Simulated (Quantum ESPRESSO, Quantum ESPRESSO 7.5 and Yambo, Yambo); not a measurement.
# BAs (F-43m): bands and cutoff in G0W0 with Yambo

What does each rung of G0W0 on BAs (F-43m) buy?

Main program and level: Quantum ESPRESSO 7.5 and Yambo 5.3.0; PBE and many-body steps on it, plane waves.

## 1. The structure

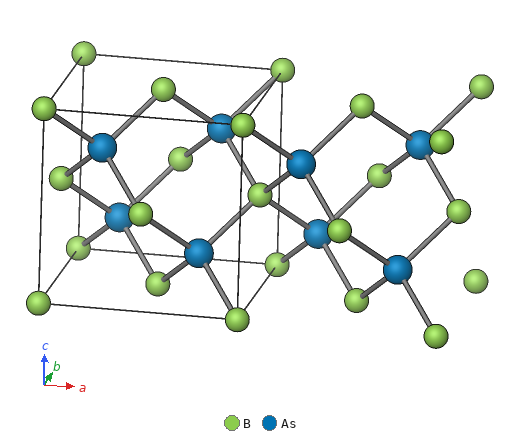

The cell as given, slightly off an axis (boron green, arsenic blue). 2×1×1 cells are drawn. This picture shows the conventional cell, with its axes. Bonds to atoms that aren't drawn are left out. Some periodic images of atoms are drawn too.

The cell and positions come from the Crystallography Open Database and are kept as given unless a step says otherwise.

## 2. Empty states on the mesh, 6×6×6 mesh, 184 bands

This step: Quantum ESPRESSO 7.5; DFT, PBE, plane waves, norm-conserving pseudopotentials.

The sums over transitions need many empty states on a uniform mesh; this step solves for them.

pw.in reads:

```
&control
  calculation = 'nscf'
  prefix = 'x'
  outdir = 'o'
  pseudo_dir = 'pseudo'
/
&system
  ibrav = 0
  nat = 2
  ntyp = 2
  ecutwfc = 76.0
  nbnd = 184
  force_symmorphic = .true.
/
&electrons
  conv_thr = 1e-9
  electron_maxstep = 80
  diago_full_acc = .true.
  diago_thr_init = 5e-6
/
ATOMIC_SPECIES
  B 10.81 B.upf
  As 74.922 As.upf
CELL_PARAMETERS angstrom
  -0.0000000000 2.3885000000 2.3885000000
  2.3885000000 -0.0000000000 2.3885000000
  2.3885000000 2.3885000000 -0.0000000000
ATOMIC_POSITIONS crystal
  B 0.0000000000 0.0000000000 0.0000000000
  As 0.2500000000 0.2500000000 0.2500000000
K_POINTS automatic
  6 6 6 0 0 0
```

Command:

```console
$ OMP_NUM_THREADS=1 mpirun -n 4 pw.x -nk 4 -in pw.in > pw.out
```

The program printed:

```text
Program PWSCF v.7.5 starts

     This program is part of the open-source Quantum ESPRESSO suite
     for quantum simulation of materials; please cite
         "P. Giannozzi et al., J. Phys.:Condens. Matter 21 395502 (2009);
         "P. Giannozzi et al., J. Phys.:Condens. Matter 29 465901 (2017);
         "P. Giannozzi et al., J. Chem. Phys. 152 154105 (2020);
     in publications or presentations arising from this work. More details at

     Atomic positions and unit cell read from directory:
     o/x.save/

     Message from routine setup:
[...]
k = 0.2357 0.2357-0.2357 (  2030 PWs)   bands (ev):

[...]
[... 11 further rows ...]
   189.5383 190.5019 191.4947 191.4947 193.1225 194.5608 194.5608 195.9728
   195.9728 196.3250 196.5064 196.5064 198.2045 198.5325 198.5325 198.6556

          k =-0.3536-0.3536 0.3536 (  2060 PWs)   bands (ev):

     [... further k-points ...]

     highest occupied, lowest unoccupied level (ev):    11.3431   12.6372

     XML data file, pseudopotentials, collected wavefunctions

=------------------------------------------------------------------------------=
   JOB DONE.
=------------------------------------------------------------------------------=
```

Elapsed: 15 s, on 4 MPI ranks of Arm Neoverse V1, shared host; peak memory 0.32 GiB.

This step gave:

```yaml
gap: 1.294 eV
k_of_the_valence_top: 0, 0, 0
k_of_the_conduction_bottom: 0, 0.3333, 0.3333
least_direct_gap: 3.292 eV
k_points_computed: 16
lowest_point_of_the_top_converged_band_above_the_valence_top: 183.1518 eV
```

On this mesh the gap is 1.294 eV.

The density comes from a self-consistent run that is not shown.

## 3. Conversion and set-up

This step: Yambo 5.3.0; conversion and set-up on PBE, plane waves, norm-conserving pseudopotentials.

The states are converted to the many-body program's format and the q mesh is built.

Command:

```console
$ (cd o/x.save; p2y > p2y.log; mv SAVE ../..); yambo > setup.log
```

The program printed:

```text
 Yambo, version 5.3.0

 [02] CORE Variables Setup
 =========================

  [02.01] Unit cells
  ==================

  Cell kind             :  FCC
  Atoms in the cell     :  B  As
  number of B  atoms    :  1
  number of As atoms    :  1

  List of atomic masses
  Mass of B     :  10.81000
  Mass of As    :  74.92200

  List of atomic coordinates    : [cc]
  B1       :  0.000000  0.000000  0.000000  order 1
  As1       :  2.256805  2.256805  2.256805  order 2

  Alat factors          :  4.513611  4.513611  4.513611 [a.u.]
  Direct lattice volume :  183.9087 [a.u.]
[...]
Q [ 1]         [rlu]:  0.000000  0.000000  0.000000
 Q [ 2]         [rlu]: -0.44040E-17 -0.44040E-17  0.16667
 Q [ 3]         [rlu]: -0.88081E-17 -0.88081E-17  0.33333
[...]
Q [ 8]         [rlu]: -0.63303E-17  0.16667     -0.33333
 Q [ 9]         [rlu]:  0.28747E-16  0.16667     -0.16667
 Q [10]         [rlu]: -0.18005E-16  0.33333      0.33333
     [... 4 further rows ...]
 Q [15]         [rlu]:  0.166667  0.333333 -0.333333
 Q [16]         [rlu]:  0.166667 -0.500000 -0.333333

  [03.01] X indexes
  =================

   [03.01.01] Sigma indexes
   ========================

 [06] Game Over & Game summary
```

## 4. 30 bands, 74.8 eV

G0W0 replaces the xc potential by the self-energy, built once from these orbitals. Only a window of levels is corrected, while the sums run over the empty bands that the input names.

This step: G0W0 on PBE, plane waves, norm-conserving pseudopotentials.

gw1.in reads:

```
HF_and_locXC
gw0
dyson
ppa
em1d
rim_cut
RandQpts= 1000000
RandGvec= 1 RL
EXXRLvcs= 76 Ry
VXCRLvcs= 304 Ry
Chimod= "HARTREE"
% BndsRnXp
 1 | 30 |
%
NGsBlkXp= 5.5 Ry
% LongDrXp
 1 | 1 | 1 |
%
% GbndRnge
 1 | 30 |
%
DysSolver= "n"
ExtendOut
PPAPntXp= 27.21138 eV
% QPkrange
 1 | 1 | 8 | 11 |
 10 | 10 | 8 | 11 |
%
```

Command:

```console
$ OMP_NUM_THREADS=1 mpirun -n 4 yambo -F gw1.in -J gw1 -C gw1 > gw1.log
```

The program printed:

```text
 Yambo, version 5.3.0

 [02] CORE Variables Setup
 =========================

  [... cell, symmetries and grids as in the set-up ...]

  [02.05] Energies & Occupations
  ==============================

  [X] === General ===
  [X] Electronic Temperature                        :  0.000000  0.000000 [eV K]
  [X] Bosonic    Temperature                        :  0.000000  0.000000 [eV K]
  [X] Finite Temperature mode                       : no
  [X] El. density                                   :  0.66049E+24 [cm-3]
  [X] Fermi Level                                   :  11.34311 [eV]

  [X] === Gaps and Widths ===
  [X] Conduction Band Min                           :  1.294135 [eV]
  [X] Valence Band Max                              :  0.000000 [eV]
  [X] Filled Bands                                  :   9
  [X] Empty Bands                                   :   10  184
  [X] Direct Gap                                    :  3.292229 [eV]
  [X] Direct Gap localized at k                     :  1
  [X] Indirect Gap                                  :  1.294135 [eV]
  [X] Indirect Gap between kpts                     :   1  10
  [X] Last valence band width                       :  4.947480 [eV]
  [X] 1st conduction band width                     :  3.060953 [eV]

 [03] Transferred momenta grid and indexing
 ==========================================

 IBZ Q-points                                      :  16
 BZ  Q-points                                      :  216

 K/Q-points units:
 rlu = crystal or reduced units; cc = cartesian coordinates; iku = interal k-units

 Q [ 1]         [rlu]:  0.000000  0.000000  0.000000
 Q [ 2]         [rlu]: -0.44040E-17 -0.44040E-17  0.16667
 Q [ 3]         [rlu]: -0.88081E-17 -0.88081E-17  0.33333
 Q [ 4]         [rlu]: -0.63303E-17 -0.63303E-17 -0.50000
 Q [ 5]         [rlu]: -0.90023E-17  0.16667      0.16667
 Q [ 6]         [rlu]: -0.14373E-16  0.16667      0.33333
 Q [ 7]         [rlu]:  0.33135E-17  0.16667      0.50000
 Q [ 8]         [rlu]: -0.63303E-17  0.16667     -0.33333
 Q [ 9]         [rlu]:  0.28747E-16  0.16667     -0.16667
 Q [10]         [rlu]: -0.18005E-16  0.33333      0.33333
     [... 4 further rows ...]
 Q [15]         [rlu]:  0.166667  0.333333 -0.333333
 Q [16]         [rlu]:  0.166667 -0.500000 -0.333333

 [04] Coloumb potential Random Integration (RIM)
 ===============================================

  [04.01] RIM initialization
  ==========================

  * Diagonal components only detected *

  8 x (sBL volume)        :  0.049954 [a.u.]
  sBZ random points       :  1000000
  Points outside the sBZ  :   7968281
  RL volume               :  1.348768 [a.u.]
  Integrated volume       :  1.354137 [a.u.]

  [04.02] RIM integrals
  =====================

  Gamma point sphere radius             :  0.066805 [a.u.]
  Points outside the sphere             :   800476
  [Int_sBZ(q=0) 1/q^2]*(Vol_sBZ)^(-1/3) =:  7.776341
                                 should be <:  7.795600

  Summary of Coulomb integrals for non-metallic bands |Q|[au] RIM/Bare

  Q [1] 0.100000E-4 0.997530 * Q [2] 0.200926 1.068930
  Q [5] 0.232009 1.068679 * Q [9] 0.328110 1.029814
  Q [6] 0.384743 1.023420 * Q [3] 0.401851 1.020719
  Q [10] 0.464018 1.017590 * Q [8] 0.505652 1.014476
  Q [14] 0.518788 1.014367 * Q [7] 0.568303 1.012582
  Q [11] 0.602777 1.011829 * Q [4] 0.602777 1.011206
  Q [12] 0.656220 1.010226 * Q [15] 0.686291 1.009617
  Q [13] 0.696026 1.009452 * Q [16] 0.733676 1.008801

 [WARNING] [Xp] User bands 1-30 break level degeneracy

 [05] Dipoles
 ============

  [05.01] Setup: observables and procedures
  =========================================

 [06] Dynamic Dielectric Matrix (PPA)
 ====================================

 [WR./gw1//ndb.pp]---------------------------------------------------------------
  Brillouin Zone Q/K grids (IBZ/BZ)                :   16  216   16  216
  RL vectors                                       :  2733 [WF]
  Coulomb cutoff potential                         : none
  Electronic Temperature                           :  0.000000 [K]
  Bosonic    Temperature                           :  0.000000 [K]
  PPA    diel. fun.  energies                      : Perdew, Burke & Ernzerhof(X)+Perdew, Burke & Ernzerhof(C)
  wavefunctions                                    : Perdew, Burke & Ernzerhof(X)+Perdew, Burke & Ernzerhof(C)
  Global Gauge                                     : length
  X matrix size                                    :   65
  X band range                                     :   1  30
  X e/h energy range                               : -1.000000 -1.000000 [eV]
  X Time ordering                                  : R
  X Hxc Kernel                                     : HARTREE
  X Drude frequency                                :  0.000000  0.000000
  X poles                                          :  100.0000 [o/o]
  RL vectors in the sum                            :  2733
  [r,Vnl] included                                 : yes
  Field direction                                  :  0.577350E-5  0.577350E-5  0.577350E-5
  BZ energy Double Grid                            : no
  BZ energy DbGd points                            : 0
  BZ Q point size factor                           : -1.000000
  X Optical Averaged directions                    : none

 [07] Local Exchange-Correlation + Non-Local Fock
 ================================================

 [VXC] Plane waves :  16457
 [EXS] Plane waves :  2109

 QP @ state[ 1 ] K range:  1  1
 QP @ state[ 1 ] b range:   8  11
 QP @ state[ 2 ] K range:  10  10
 QP @ state[ 2 ] b range:   8  11

 [xc] Functional : Perdew, Burke & Ernzerhof(X)+Perdew, Burke & Ernzerhof(C)
 [xc] LIBXC used to calculate xc functional
  PP Number of Atomic Species                      :  2
  NLCC RL compoments                               :  16457
  PP Number of Atomic Species                      :  2
  NLCC RL compoments                               :  16457

 [xc] E_xc :  -12.07688 [Ha]
      E_xc :  -24.15377 [Ry]

  Local XC kind (lXC) : Perdew, Burke & Ernzerhof(X)+Perdew, Burke & Ernzerhof(C)
  Non-Local XC kind (nlXC) : Hartree-Fock

  Corrections @ K [1] :  [eV]
 <8|nlXC|8> = -15.45163 -0.32860E-17 <8|lXC|8> = -13.70138 -0.22502E-20
 <9|nlXC|9> = -15.45160 -0.10568E-17 <9|lXC|9> = -13.70138  0.23559E-16
 <10|nlXC|10> = -8.482466  0.18391E-18 <10|lXC|10> = -12.55019  0.41306E-16
 <11|nlXC|11> = -8.482398  0.46250E-17 <11|lXC|11> = -12.55019 -0.14163E-15

  Corrections @ K [10] :  [eV]
 <8|nlXC|8> = -16.11124  0.11779E-16 <8|lXC|8> = -12.77969  0.47220E-16
 <9|nlXC|9> = -16.11167  0.14943E-16 <9|lXC|9> = -12.77969  0.47203E-16
 <10|nlXC|10> = -7.350570 -0.25478E-17 <10|lXC|10> = -11.35333 -0.94448E-16
 <11|nlXC|11> = -6.180059  0.14504E-17 <11|lXC|11> = -10.88801  0.94436E-16

 [08] Dyson equation: Newton solver
 ==================================

  [08.01] G0W0 (W PPA)
  ====================

  [  GW  ] Bands range     :   1  30
  [GW/PPA] G damping       :  0.100000 [eV]

  QP @ state[ 1 ] K range:  1  1
  QP @ state[ 1 ] b range:   8  11
  QP @ state[ 2 ] K range:  10  10
  QP @ state[ 2 ] b range:   8  11

   Sc/G bands                                       :   1  30
   Sc/G damping                                     :  0.100000 ev
   Sc bands terminator                              : no
   Sx RL components                                 :  2109

   QP @ state[ 1 ] K range                          :  1  1
   QP @ state[ 1 ] b range                          :   8  11
   QP @ state[ 2 ] K range                          :  10  10
   QP @ state[ 2 ] b range                          :   8  11
   GF energies kind                                 : Perdew, Burke & Ernzerhof(X)+Perdew, Burke & Ernzerhof(C)
   GF WF`s kind                                     : Perdew, Burke & Ernzerhof(X)+Perdew, Burke & Ernzerhof(C)
   Xs energies kind                                 : Perdew, Burke & Ernzerhof(X)+Perdew, Burke & Ernzerhof(C)
   Xs WF`s kind                                     : Perdew, Burke & Ernzerhof(X)+Perdew, Burke & Ernzerhof(C)

 [11] Game Over & Game summary
```

Numbers from this step:

- G0W0 gap on the points computed: 2.068 eV
- starting gap on the mesh: 1.294 eV
- k of the valence top: 0, 0, 0
- k of the conduction bottom: 0, 0.3333, 0.3333
- least direct G0W0 gap on the computed points: 4.065 eV
- Z at the valence top: 0.8087
- Z at the conduction bottom: 0.8167

The gap on the mesh goes from 1.29 eV to 2.07 eV, a correction of +0.77 eV.

(Continued in part 2 of 2.)

[Paths, hosts, dates, memory and timing lines, banners, echoed tables and standing remarks are left out of the program output.]

[Logs are printed without paths, hosts, clocks, repeated set-up lines and the standing remarks that a program may print on its own settings, such as how far it seeks lower states.]

[Runs of the session that timed out or met a known fault of the program may be left out.]

[Hosts, paths, dates, database ids (printed as entryN), source tags and the programs' standing remarks are cut or masked in the printed files.]
